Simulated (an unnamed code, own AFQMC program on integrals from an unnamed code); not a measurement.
# BSiH3 (singlet): AFQMC on the coupled-cluster ladder at distance Si1–B2 = 2.654 Å, cc-pVDZ

How near does AFQMC come to the top of the ladder for BSiH3 (singlet)?

Method: cc-pVDZ, frozen cores; program: unnamed code, Gaussian basis, and an in-house AFQMC program on its integrals; all values are calculated.

Plan: PBE (unrestricted); r2SCAN (unrestricted); PBE0 (unrestricted); B3LYP (unrestricted); wB97M-V (unrestricted); B2PLYP (unrestricted); CCSD(T) on RHF; CCSDT(Q) on RHF; Phaseless AFQMC, CISD trial on RHF; Phaseless AFQMC, single-determinant trial on RHF; Phaseless AFQMC, single-determinant trial on RHF; UHF; CCSD(T) on UHF; CCSDT(Q) on UHF; Phaseless AFQMC, CISD trial on UHF; Phaseless AFQMC, single-determinant trial on UHF.

3 further runs of the same task are left out: 3 that didn't finish.

## Step 1: The system

The geometry derives from a PBE0/def2-TZVP stationary point (not a proven minimum). One bond is set to the value named and the two fragments are kept rigid.

5 atoms, charge 0, spin multiplicity 1.

Atoms are counted from 1 here; the program's logs count them from 0.

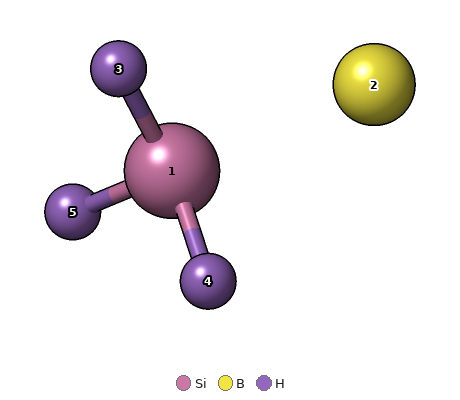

The structure; silicon pink, boron yellow, hydrogen purple; atoms are numbered from 1 in the order of the file.

## Step 2: PBE (unrestricted)

in.yaml

```yaml
crystal:
  periodic: [false, false, false]
  atoms:
    - {symbol: Si, position_ang: [-0.647685, -0.005599, 0.000546]}
    - {symbol: B, position_ang: [2.006215, 0.017343, -0.001693]}
    - {symbol: H, position_ang: [-1.169135, 1.391744, 0.003040]}
    - {symbol: H, position_ang: [-1.149922, -0.712653, 1.213936]}
    - {symbol: H, position_ang: [-1.152001, -0.709096, -1.214048]}
basis:
  gaussian: {orbitals: cc-pVDZ}
magnetization: {spin_polarized: true, initial_magnetization: 0}
hamiltonian: {xc: {name: PBE}}
output: {orbitals: {seedname: orbitals}}
```

Started as:

```console
dft run in.yaml --threads 1 --pin off --events-out ev --progress --plain --max-ram 1382MiB
```

Output:

```text
Functional definition: PBE
  name "PBE"
  cite "Perdew, Burke & Ernzerhof, Phys. Rev. Lett. 77, 3865 (1996) doi:10.1103/PhysRevLett.77.3865"
  parent pbe
  parameter kappa = 0.804
  parameter beta = 0.06672455060314922
  exchange = pbe_x(kappa = kappa, mu = beta*pi^2/3)
  correlation = pbe_c(beta = beta)
566 factors; their error is unknown
mean field evaluation 1: about -8590.5696 eV, gradient 1.1e1 eV
mean field evaluation 2: about -8585.4026 eV, gradient 2.5e1 eV
mean field evaluation 4: about -8591.8362 eV, gradient 1.0e0 eV
mean field evaluation 8: about -8591.8298 eV, gradient 3.9e-3 eV
mean field evaluation 16: about -8591.8259 eV, gradient 4.3e-1 eV
mean field evaluation 32: about -8591.8316 eV, gradient 2.2e-2 eV
mean field evaluation 64: about -8588.7787 eV, gradient 2.6e0 eV
mean field evaluation 96: about -8591.8316 eV, gradient 3.5e-6 eV
mean field evaluation 128: about -8590.1648 eV, gradient 6.3e0 eV
mean field -8591.83162676 eV, -315.7439885308 hartree, gradient 6.3e-6 eV, S^2 0.071018; 17 other end points of the search recorded, 0 dependent functions left out
reference -8591.83166041 eV, -315.7439897673 hartree; 11, 11 occupied and 36, 36 virtual orbitals, 566 factors
Total energy: -8591.83166041 eV, -315.7439897673 hartree
```

It took 11 s on 1 thread of Intel Xeon Platinum 8488C (Sapphire Rapids), shared host.

From the report: ⟨S²⟩ of the determinant 0.071 (pure singlet: 0.00).

## Step 3: r2SCAN (unrestricted)

Edit in.yaml of step 2 so:

```diff
@@ -11,3 +11,2 @@
 magnetization: {spin_polarized: true, initial_magnetization: 0}
-hamiltonian: {xc: {name: PBE}}
-output: {orbitals: {seedname: orbitals}}
+hamiltonian: {xc: {name: r2SCAN}}
```

Same command.

Output (excerpt; [...] marks lines left out):

```text
Functional definition: r2SCAN
  name "r2SCAN"
  cite "Furness, Kaplan, Ning, Perdew & Sun, J. Phys. Chem. Lett. 11, 8208 (2020) doi:10.1021/acs.jpclett.0c02405"
  cite "Furness, Kaplan, Ning, Perdew & Sun, J. Phys. Chem. Lett. 11, 9248 (2020) doi:10.1021/acs.jpclett.0c03077"
  parent r2scan
[...]
566 factors; their error is unknown
[...]
mean field -8595.90154008 eV, -315.8935550868 hartree, gradient 3.1e-6 eV, S^2 0.310203; 9 other end points of the search recorded, 0 dependent functions left out
reference -8595.90155128 eV, -315.8935554981 hartree; 11, 11 occupied and 36, 36 virtual orbitals, 566 factors
Total energy: -8595.90155128 eV, -315.8935554981 hartree
```

Run time: 21 s. Hardware: 1 thread of Intel Xeon Platinum 8488C (Sapphire Rapids), shared host.

From the report: ⟨S²⟩ of the determinant 0.310 (pure singlet: 0.00).

## Step 4: PBE0 (unrestricted)

Edit in.yaml of step 3 so:

```diff
@@ -11,2 +11,3 @@
 magnetization: {spin_polarized: true, initial_magnetization: 0}
-hamiltonian: {xc: {name: r2SCAN}}
+hamiltonian: {xc: {name: PBE0}}
+output: {orbitals: {seedname: orbitals}}
```

The command is unchanged.

Output (excerpt; [...] marks lines left out):

```text
Functional definition: PBE0
  name "PBE0"
  cite "Adamo & Barone, J. Chem. Phys. 110, 6158 (1999) doi:10.1063/1.478522"
  cite "Perdew, Burke & Ernzerhof, Phys. Rev. Lett. 77, 3865 (1996) doi:10.1103/PhysRevLett.77.3865"
  parent pbe
[...]
444 factors; integrals over basis functions are off by at most 1.1e-3 eV
[...]
mean field -8592.82077094 eV, -315.7803389090 hartree, gradient 2.1e-6 eV, S^2 0.126674; 7 other end points of the search recorded, 0 dependent functions left out
reference -8592.82079648 eV, -315.7803398476 hartree; 11, 11 occupied and 36, 36 virtual orbitals, 444 factors
Total energy: -8592.82079648 eV, -315.7803398476 hartree
```

Wall time 7.5 s (1 thread of Intel Xeon Platinum 8488C (Sapphire Rapids), shared host).

From the report: ⟨S²⟩ of the determinant 0.127 (pure singlet: 0.00).

## Step 5: B3LYP (unrestricted)

Edit in.yaml of step 4 so:

```diff
@@ -11,3 +11,2 @@
 magnetization: {spin_polarized: true, initial_magnetization: 0}
-hamiltonian: {xc: {name: PBE0}}
-output: {orbitals: {seedname: orbitals}}
+hamiltonian: {xc: {name: B3LYP}}
```

The command is unchanged.

Output (excerpt; [...] marks lines left out):

```text
Functional definition: B3LYP
  name "B3LYP"
  cite "Stephens, Devlin, Chabalowski & Frisch, J. Phys. Chem. 98, 11623 (1994) doi:10.1021/j100096a001"
  cite "Becke, Phys. Rev. A 38, 3098 (1988) doi:10.1103/PhysRevA.38.3098"
  cite "Lee, Yang & Parr, Phys. Rev. B 37, 785 (1988) doi:10.1103/PhysRevB.37.785"
  cite "Vosko, Wilk & Nusair, Can. J. Phys. 58, 1200 (1980) doi:10.1139/p80-159"
[...]
444 factors; integrals over basis functions are off by at most 1.1e-3 eV
[...]
mean field -8598.10672789 eV, -315.9745942437 hartree, gradient 5.5e-6 eV, S^2 0.001105; 4 other end points of the search recorded, 0 dependent functions left out
reference -8598.10696059 eV, -315.9746027954 hartree; 11, 11 occupied and 36, 36 virtual orbitals, 444 factors
Total energy: -8598.10696059 eV, -315.9746027954 hartree
```

It took 7 s on 1 thread of Intel Xeon Platinum 8488C (Sapphire Rapids), shared host.

From the report: ⟨S²⟩ of the determinant 0.001 (pure singlet: 0.00).

## Step 6: wB97M-V (unrestricted)

Edit in.yaml of step 5 so:

```diff
@@ -11,2 +11,3 @@
 magnetization: {spin_polarized: true, initial_magnetization: 0}
-hamiltonian: {xc: {name: B3LYP}}
+hamiltonian: {xc: {name: wB97M-V}}
+output: {orbitals: {seedname: orbitals}}
```

Same command.

Output (excerpt; [...] marks lines left out):

```text
Functional definition: wB97M-V
  name "wB97M-V"
  cite "Mardirossian & Head-Gordon, J. Chem. Phys. 144, 214110 (2016) doi:10.1063/1.4952647"
  cite "Becke, J. Chem. Phys. 107, 8554 (1997) doi:10.1063/1.475007"
  cite "Vydrov & Van Voorhis, J. Chem. Phys. 133, 244103 (2010) doi:10.1063/1.3521275"
  # Of w^i u^j: cxij and so on, Table III.
[...]
  gx(w, u) = 1 - cx + cx01*u + cx10*w
  gss(w, u) = css00 + css04*u^4 + css10*w + css20*w^2 + css43*w^4*u^3
  gos(w, u) = cos00 + cos10*w + (cos20 + cos21*u)*w^2 + (cos60 + cos61*u)*w^6
[...]
      + integral(e_c_pw_mod_opposite_spin*gos(b97_w_opposite, b97_u_opposite)) + vv10(b, c)
444 factors; integrals over basis functions are off by at most 1.1e-3 eV
169 factors; integrals over basis functions are off by at most 1.3e-5 eV
[...]
mean field -8596.10810102 eV, -315.9011460611 hartree, gradient 4.5e-5 eV, S^2 0.000000; 1 other end points of the search recorded, 0 dependent functions left out
reference -8596.10813964 eV, -315.9011474805 hartree; 11, 11 occupied and 36, 36 virtual orbitals, 444 factors
Total energy: -8596.10813964 eV, -315.9011474805 hartree
```

Wall time 3 s (1 thread of Intel Xeon Platinum 8488C (Sapphire Rapids), shared host).

From the report: ⟨S²⟩ of the determinant 0.000 (pure singlet: 0.00).

## Step 7: B2PLYP (unrestricted)

Edit in.yaml of step 6 so:

```diff
@@ -11,3 +11,3 @@
 magnetization: {spin_polarized: true, initial_magnetization: 0}
-hamiltonian: {xc: {name: wB97M-V}}
-output: {orbitals: {seedname: orbitals}}
+hamiltonian: {xc: {name: B2PLYP}}
+correlation: {electrons: outside_noble_gas}
```

Same command.

Output (excerpt; [...] marks lines left out):

```text
Functional definition: B2PLYP
  name "B2PLYP"
  cite "Grimme, J. Chem. Phys. 124, 034108 (2006) doi:10.1063/1.2148954"
  cite "Becke, Phys. Rev. A 38, 3098 (1988) doi:10.1103/PhysRevA.38.3098"
  cite "Lee, Yang & Parr, Phys. Rev. B 37, 785 (1988) doi:10.1103/PhysRevB.37.785"
[...]
444 factors; integrals over basis functions are off by at most 1.1e-3 eV
[...]
mean field -8591.37401122 eV, -315.7271714700 hartree, gradient 2.6e-11 eV, S^2 0.192288; 9 other end points of the search recorded, 0 dependent functions left out
6 core orbitals not correlated: weight in the atoms' cores, before any rotation towards them, 1.000 or more for the frozen orbitals, at most 0.000 for the correlated occupied ones
reference -8591.37416118 eV, -315.7271769810 hartree; 5, 5 occupied and 36, 36 virtual orbitals, 444 factors
second order -5.47070822 eV of doubles, -0.00000000 eV of singles
Total energy: -8592.85125240 eV, -315.7814590820 hartree
```

It took 17 s on 1 thread of Intel Xeon Platinum 8488C (Sapphire Rapids), shared host.

From the report: ⟨S²⟩ of the determinant 0.192 (pure singlet: 0.00).

## Step 8: CCSD(T) on RHF

Edit in.yaml of step 7 so:

```diff
@@ -10,4 +10,3 @@
   gaussian: {orbitals: cc-pVDZ}
-magnetization: {spin_polarized: true, initial_magnetization: 0}
-hamiltonian: {xc: {name: B2PLYP}}
-correlation: {electrons: outside_noble_gas}
+magnetization: {spin_polarized: false}
+correlation: {method: ccsd_t, electrons: outside_noble_gas, hamiltonian_folder: ham}
```

The command is unchanged.

Output (excerpt; [...] marks lines left out):

```text
Functional definition: HF
  name "HF"
  cite "Fock, Z. Phys. 61, 126 (1930) doi:10.1007/BF01340294"
  parent pbe
[...]
444 factors; integrals over basis functions are off by at most 1.1e-3 eV
[...]
mean field -8576.54612919 eV, -315.1822568559 hartree, gradient 2.2e-6 eV, S^2 0.000000; 0 other end points of the search recorded, 0 dependent functions left out; unrestricted orbitals would lower it
6 core orbitals not correlated: weight in the atoms' cores, before any rotation towards them, 1.000 or more for the frozen orbitals, at most 0.000 for the correlated occupied ones
reference -8576.54612919 eV, -315.1822568559 hartree; 5, 5 occupied and 36, 36 virtual orbitals, 444 factors
second order -4.36151505 eV of doubles, -0.00000000 eV of singles
cycle   1  -5.28132465 eV  change   -9.2e-1 eV  update   9.1e-2
[...]
cycle  11  -5.77307720 eV  change   -1.5e-6 eV  update   4.8e-6
perturbative correction -0.16224681 eV, -0.0059624604 hartree
Total energy: -8582.48145320 eV, -315.4003759901 hartree
```

Wall time 0.42 s (1 thread of Intel Xeon Platinum 8488C (Sapphire Rapids), shared host).

From the report: correlation -5.9353 eV; T1 0.016; largest double amplitude 0.13.

This run also writes the integrals to the folder ham.

## Step 9: CCSDT(Q) on RHF

Edit in.yaml of step 8 so:

```diff
@@ -11,2 +11,2 @@
 magnetization: {spin_polarized: false}
-correlation: {method: ccsd_t, electrons: outside_noble_gas, hamiltonian_folder: ham}
+correlation: {method: ccsdt_q, electrons: outside_noble_gas}
```

Same command.

Output (excerpt; [...] marks lines left out):

```text
Functional definition: HF
  name "HF"
  cite "Fock, Z. Phys. 61, 126 (1930) doi:10.1007/BF01340294"
  parent pbe
[...]
891 factors; integrals over basis functions are off by at most 1.7e-7 eV
[...]
mean field -8576.54614903 eV, -315.1822575851 hartree, gradient 2.2e-6 eV, S^2 0.000000; 0 other end points of the search recorded, 0 dependent functions left out; unrestricted orbitals would lower it
6 core orbitals not correlated: weight in the atoms' cores, before any rotation towards them, 1.000 or more for the frozen orbitals, at most 0.000 for the correlated occupied ones
reference -8576.54614903 eV, -315.1822575851 hartree; 5, 5 occupied and 36, 36 virtual orbitals, 891 factors
second order -4.36155914 eV of doubles, -0.00000000 eV of singles
cycle   1  -5.28131205 eV  change   -9.2e-1 eV  update   9.7e-2
[...]
cycle  18  -5.97307393 eV  change    4.5e-7 eV  update   2.3e-7
perturbative correction -0.00856023 eV, -0.0003145825 hartree
Total energy: -8582.52778319 eV, -315.4020785860 hartree
```

Wall time 4.8 s (1 thread of Intel Xeon Platinum 8488C (Sapphire Rapids), shared host).

From the report: correlation -5.9816 eV; T1 0.017; largest double amplitude 0.15.

## Step 10: Phaseless AFQMC, CISD trial on RHF

It reads the integrals that the CCSD(T) run on this determinant wrote.

Started as:

```console
afqmc ham --method phaseless --trial cisd --walkers 60 --populations 1 --least-time 40 --time-step 0.005 --steps-per-block 50 --equilibration-blocks 28 --max-blocks 300 --target-error 0.00038 --factor-cut 1e-05 --seed 7243 --release-times 0.24,0.51,0.99,1.62,2.4 --release-step 0.03 --release-every 4 --taylor-order 6
```

Output:

```text
orbitals 41  electrons 5 5  factors 301 of 444
reference energy -315.18225686 Eh
CCSD correlation -0.21215607 Eh in 12 cycles, weight of the determinant in the CISD state 0.8406
energy of the start -315.394413 Eh
 block  time / (1/Eh)  mean weight  energy / Eh
     1     0.250  1.0028  -315.390983
     2     0.500  0.9974  -315.392092
     3     0.750  0.9991  -315.392923
     4     1.000  0.9996  -315.394898
     5     1.250  1.0006  -315.395302
     6     1.500  0.9994  -315.396454
     7     1.750  1.0008  -315.395902
     8     2.000  1.0016  -315.398182
     9     2.250  1.0001  -315.398302
    10     2.500  0.9997  -315.396747
    17     4.250  1.0003  -315.401573
    25     6.250  1.0008  -315.400464
    33     8.250  0.9995  -315.400867
    41    10.250  1.0017  -315.399058
    49    12.250  1.0007  -315.402009
    57    14.250  0.9979  -315.400145
    65    16.250  1.0017  -315.395929
    73    18.250  1.0019  -315.398988
    81    20.250  1.0020  -315.404192
    89    22.250  1.0007  -315.408248
    97    24.250  0.9973  -315.398995
   105    26.250  0.9992  -315.401850
   113    28.250  1.0011  -315.403267
   121    30.250  1.0001  -315.396583
   129    32.250  0.9999  -315.404178
   137    34.250  1.0012  -315.399871
   145    36.250  0.9997  -315.396279
   153    38.250  1.0000  -315.397004
   161    40.250  0.9990  -315.401543
   169    42.250  1.0015  -315.406718
   177    44.250  1.0002  -315.401345
   185    46.250  0.9990  -315.404348
   193    48.250  0.9902  -315.402446
   201    50.250  0.9997  -315.402895
   209    52.250  0.9996  -315.401563
   217    54.250  1.0005  -315.395153
   225    56.250  0.9996  -315.404168
   233    58.250  0.9986  -315.399226
   241    60.250  0.9970  -315.401586
   249    62.250  1.0001  -315.394510
   257    64.250  0.9976  -315.397023
   265    66.250  1.0004  -315.406017
   273    68.250  0.9984  -315.401843
   281    70.250  0.9995  -315.394048
   289    72.250  1.0007  -315.399026
   297    74.250  0.9989  -315.404848
   305    76.250  0.9975  -315.399321
   313    78.250  1.0006  -315.400383
   321    80.250  1.0012  -315.395038
blocks merged  error / Eh  count
     1  0.000204  300
     2  0.000257  150
     4  0.000323  75
     8  0.000379  37
    16  0.000420  18
    32  0.000479  9
released: time / (1/Eh)  energy / Eh  error  mean overlap
  0.24  -315.401336  0.000408  0.9894
  0.51  -315.401748  0.000459  0.9863
  0.99  -315.401708  0.000494  0.9864
  1.62  -315.402293  0.000499  0.9836
  2.40  -315.402722  0.000624  0.9774
energy -315.400894 +/- 0.000420 Eh
```

Energy -8582.4955 ± 0.0114 eV. Caveats: constraint bias not in the error.

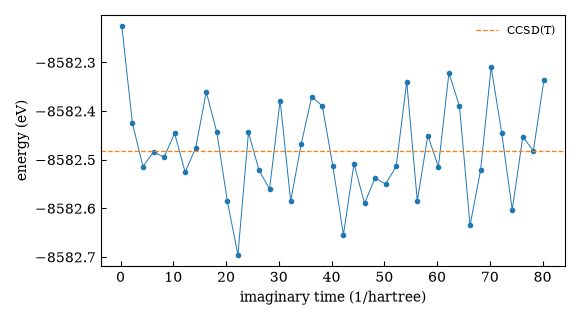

Block energies along the walk.

## Step 11: Phaseless AFQMC, single-determinant trial on RHF (settings varied)

It reads the integrals that the CCSD(T) run on this determinant wrote.

Started as:

```console
afqmc ham --method phaseless --trial hf --walkers 160 --populations 1 --least-time 40 --time-step 0.02 --steps-per-block 50 --equilibration-blocks 6 --max-blocks 40 --target-error 0.00076 --factor-cut 1e-06 --seed 5313 --taylor-order 8
```

Output:

```text
orbitals 41  electrons 5 5  factors 345 of 444
reference energy -315.18225686 Eh
CCSD correlation -0.21215668 Eh in 12 cycles, weight of the determinant in the CISD state 0.8406
energy of the start -315.182257 Eh
 block  time / (1/Eh)  mean weight  energy / Eh
     1     1.000  1.0057  -315.345220
     2     2.000  0.9996  -315.373265
     3     3.000  1.0010  -315.397218
     4     4.000  0.9975  -315.398762
     5     5.000  1.0036  -315.400459
     6     6.000  0.9964  -315.411325
     7     7.000  0.9981  -315.420923
     8     8.000  0.9928  -315.403227
     9     9.000  0.9992  -315.412144
    10    10.000  0.9982  -315.403481
    11    11.000  1.0048  -315.395848
    12    12.000  1.0049  -315.398787
    13    13.000  0.9996  -315.397417
    14    14.000  1.0049  -315.391817
    15    15.000  0.9954  -315.415302
    16    16.000  1.0048  -315.408089
    17    17.000  0.9953  -315.391279
    18    18.000  1.0024  -315.404136
    19    19.000  1.0066  -315.384491
    20    20.000  0.9993  -315.386371
    21    21.000  1.0016  -315.402443
    22    22.000  0.9967  -315.397236
    23    23.000  0.9969  -315.405667
    24    24.000  0.9986  -315.402347
    25    25.000  0.9996  -315.409091
    26    26.000  0.9941  -315.427711
    27    27.000  1.0068  -315.408760
    28    28.000  1.0074  -315.392047
    29    29.000  1.0002  -315.392851
    30    30.000  1.0043  -315.406301
    31    31.000  0.9948  -315.381851
    32    32.000  1.0008  -315.391951
    33    33.000  1.0047  -315.398995
    34    34.000  1.0005  -315.390742
    35    35.000  0.9998  -315.396525
    36    36.000  0.9961  -315.388218
    37    37.000  0.9988  -315.389755
    38    38.000  1.0006  -315.393949
    39    39.000  1.0007  -315.390245
    40    40.000  0.9951  -315.397642
    41    41.000  0.9953  -315.408559
    42    42.000  0.9959  -315.399085
    43    43.000  0.9961  -315.433989
    44    44.000  0.9959  -315.386366
    45    45.000  1.0008  -315.401548
    46    46.000  1.0016  -315.398023
blocks merged  error / Eh  count
     1  0.001779  40
     2  0.001938  20
     4  0.002327  10
energy -315.400122 +/- 0.001938 Eh
```

Energy -8582.4745 ± 0.0527 eV. The run doesn't count as converged. Caveats: constraint bias not in the error; error not settled; error above the target.

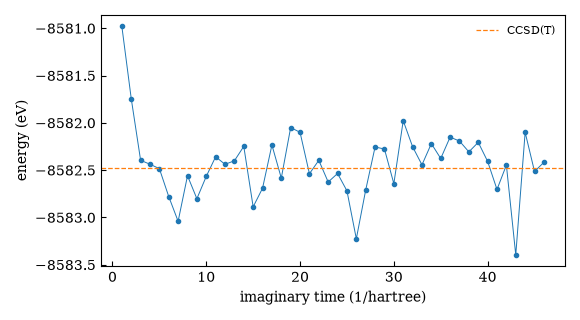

Block energies along the walk.

## Step 12: Phaseless AFQMC, single-determinant trial on RHF (settings varied)

It reads the integrals that the CCSD(T) run on this determinant wrote.

Started as:

```console
afqmc ham --method phaseless --trial hf --walkers 20 --populations 1 --least-time 40 --time-step 0.0025 --steps-per-block 10 --equilibration-blocks 240 --max-blocks 2400 --target-error 0.00076 --factor-cut 1e-05 --seed 1826 --release-times 0.5,1,2 --release-step 0.02 --release-every 40 --taylor-order 8
```

Output:

```text
orbitals 41  electrons 5 5  factors 301 of 444
reference energy -315.18225686 Eh
CCSD correlation -0.21215607 Eh in 12 cycles, weight of the determinant in the CISD state 0.8406
energy of the start -315.182257 Eh
 block  time / (1/Eh)  mean weight  energy / Eh
     1     0.025  1.0005  -315.190386
     2     0.050  1.0004  -315.198398
     3     0.075  1.0007  -315.208717
     4     0.100  1.0004  -315.211670
     5     0.125  1.0004  -315.221421
     6     0.150  1.0003  -315.228631
     7     0.175  1.0005  -315.232089
     8     0.200  1.0020  -315.238580
     9     0.225  1.0003  -315.244333
    10     0.250  0.9982  -315.252441
    67     1.675  1.0005  -315.411946
   133     3.325  0.9989  -315.366199
   199     4.975  1.0008  -315.357045
   265     6.625  0.9996  -315.419979
   331     8.275  1.0003  -315.400054
   397     9.925  0.9983  -315.401246
   463    11.575  1.0033  -315.408058
   529    13.225  0.9994  -315.412135
   595    14.875  1.0000  -315.458277
   661    16.525  0.9987  -315.391427
   727    18.175  1.0003  -315.440869
   793    19.825  1.0006  -315.397938
   859    21.475  1.0010  -315.393997
   925    23.125  1.0002  -315.351914
   991    24.775  1.0059  -315.431667
  1057    26.425  1.0015  -315.365439
  1123    28.075  0.9991  -315.402937
  1189    29.725  1.0007  -315.418763
  1255    31.375  0.9985  -315.389026
  1321    33.025  1.0000  -315.403107
  1387    34.675  1.0007  -315.442205
  1453    36.325  0.9980  -315.415685
  1519    37.975  0.9995  -315.443022
  1585    39.625  0.9997  -315.407525
  1651    41.275  0.9983  -315.433321
  1717    42.925  0.9994  -315.413820
  1783    44.575  1.0002  -315.389813
  1849    46.225  1.0006  -315.437610
  1915    47.875  1.0005  -315.361397
  1981    49.525  1.0005  -315.375860
  2047    51.175  0.9992  -315.434456
  2113    52.825  1.0006  -315.452133
  2179    54.475  0.9987  -315.374646
  2245    56.125  0.9996  -315.394545
  2311    57.775  1.0014  -315.446436
  2377    59.425  1.0008  -315.351883
  2443    61.075  1.0007  -315.434995
  2509    62.725  0.9981  -315.374847
  2575    64.375  1.0001  -315.379633
blocks merged  error / Eh  count
     1  0.000813  2400
     2  0.001093  1200
     4  0.001454  600
     8  0.001927  300
    16  0.002537  150
    32  0.003187  75
    64  0.003669  37
   128  0.003882  18
   256  0.004043  9
released: time / (1/Eh)  energy / Eh  error  mean overlap
  0.50  -315.408575  0.004712  0.9926
  1.00  -315.399181  0.005773  1.0582
  2.00  -315.409054  0.008888  0.9812
energy -315.405758 +/- 0.003882 Eh
```

Energy -8582.6279 ± 0.1056 eV. The run doesn't count as converged. Caveats: constraint bias not in the error; error above the target.

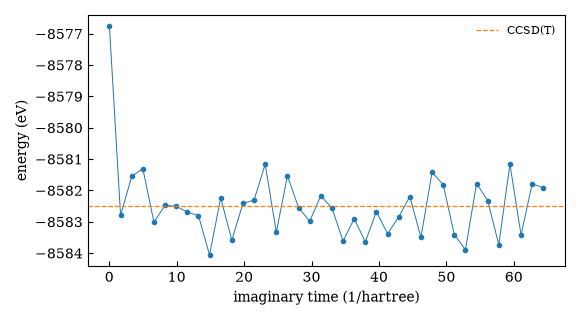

Block energies along the walk.

(Continued in part 2 of 2.)
